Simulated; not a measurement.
# Formation energy of Te_N in AlN

Te on an N site (Te_N) in AlN (P6₃mc), in a supercell of 72 atoms. The energies are r²SCAN results of an electronic-structure code. Formation energies are given with chemical potentials of the pure elements. For N that is the N-rich limit. Other conditions shift all charge states alike, by an amount that depends on the compounds of Te too. Each straight piece belongs to one charge state, whose charge is the slope; dots mark the transition levels.

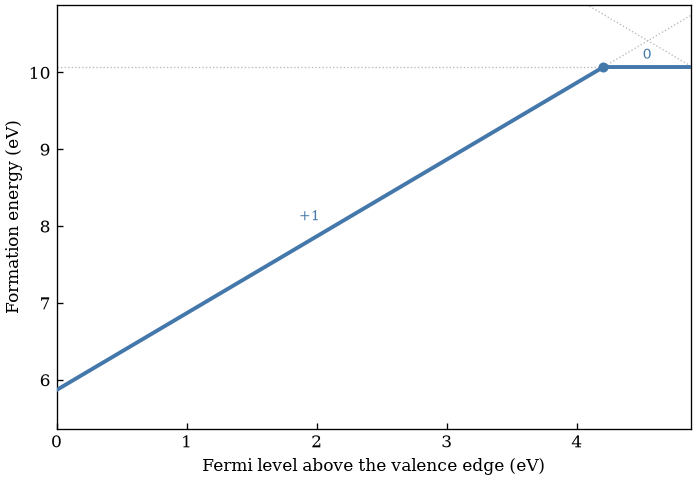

As the Fermi level rises through the gap, the lowest state goes +1 → 0. The transition level is ε(+1/0) = 4.20 eV above the valence edge. ε(0/−1) lies less than 0.2 eV outside the gap, too little to rule it out inside.

Charge states from +1 to −1 were run. Charged states carry corrections for the periodic images and the potential's zero, of up to 0.66 eV. The gap is 4.88 eV in r²SCAN, as a rule still less than the measured one. The chemical potential of Te is that of the pure element; where a compound with the host's elements holds it more firmly, the true limit is lower, which raises all these energies alike and leaves the levels alone.

Values given without a source come from calculations.

Measured cost of this study's runs, whether or not they are used above, all on 4 threads of Arm Neoverse V1, shared host:

| run | level | formula | atoms | charge | k-mesh | cutoff | runs | wall time |
| --- | --- | --- | --- | --- | --- | --- | --- | --- |
| relaxation of atoms | r2SCAN | Al36TeN35 | 72 | -1 | 1×1×1 | 500 eV | 1 | 2.8 min |
| relaxation of atoms | r2SCAN, spin-polarised | Al36TeN35 | 72 | 0 | 1×1×1 | 500 eV | 1 | 7.7 min |
| relaxation of atoms | r2SCAN | Al36TeN35 | 72 | +1 | 1×1×1 | 500 eV | 1 | 2 min |
| relaxation of atoms and bands | r2SCAN | AlN | 8 | 0 | 3×3×1 | 500 eV | 1 | 11 s |
| SCF, from a saved state | r2SCAN | Al36TeN35 | 72 | -1 | 2×2×2 | 500 eV | 1 | 89 s |
| SCF, from a saved state | r2SCAN, spin-polarised | Al36TeN35 | 72 | 0 | 2×2×2 | 500 eV | 2 | 3.4 to 4.3 min each |
| SCF and fields at the nuclei, from a saved state | r2SCAN, spin-polarised | Al36TeN35 | 72 | 0 | 2×2×2 | 500 eV | 1 | 3.2 min |
| SCF, from a saved state | r2SCAN | Al36TeN35 | 72 | +1 | 2×2×2 | 500 eV | 1 | 85 s |
| SCF and bands | r2SCAN | AlN | 8 | 0 | 6×6×2 | 500 eV | 1 | 7.6 s |
| place-levels (post-processing) | r2SCAN | Al36TeN35 | 72 | 0 | – | – | 1 | 0.34 s |

Each time is that of one step. Some steps read the files of earlier runs, which need not all be listed here.
